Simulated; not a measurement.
# SrZrO₃: p-type power factor against doping

SrZrO₃ (space group Imma, No. 74); a = 5.796 Å, b = 8.135 Å and c = 5.814 Å, at 600 K. The bands were computed in the unnamed code with r²SCAN on 8 × 8 × 8 k-points. The Boltzmann equation is solved for rigid bands with a constant relaxation time τ. The cell was relaxed with PBEsol.

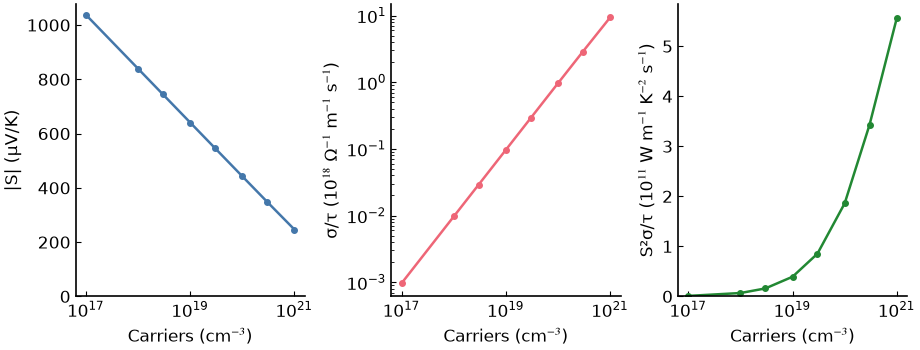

More holes conduct better but lower |S|; S²σ weighs the two. Here S²σ/τ still rises at 10²¹ cm⁻³, the heaviest doping shown, where |S| is 246 µV/K. To turn this into a power factor one needs τ, which these bands don't give: with τ = 10 fs it would be 56 µW cm⁻¹ K⁻². A crystal with so wide a gap can hardly be doped like this; the curves show what its bands alone would give. Holes in wide-gap oxides tend to be trapped, so they may not conduct in bands at all. The bands have no spin–orbit coupling, which in a crystal with Zr shifts and splits the band edges somewhat. Whether SrZrO₃ takes this structure at room conditions isn't tested here.

Wall times in the study that this comes from, which may hold more runs than are used here (unnamed code, r2SCAN, SrZrO3, 10 atoms, k-mesh 6×6×6, cutoff 600 eV), all on 4 threads of Intel Xeon Platinum 8488C (Sapphire Rapids), shared host:

| run | dense mesh | runs | wall time |
| --- | --- | --- | --- |
| SCF | – | 1 | 10 s |
| SCF, dense-mesh levels and bands, from a saved state | 8×8×8 | 1 | 22 s |
| SCF and states at listed k-points, from a saved state | – | 3 | 8.3 to 23 s each |

Each time is that of one step. Some steps read the files of earlier runs, which need not all be listed here.
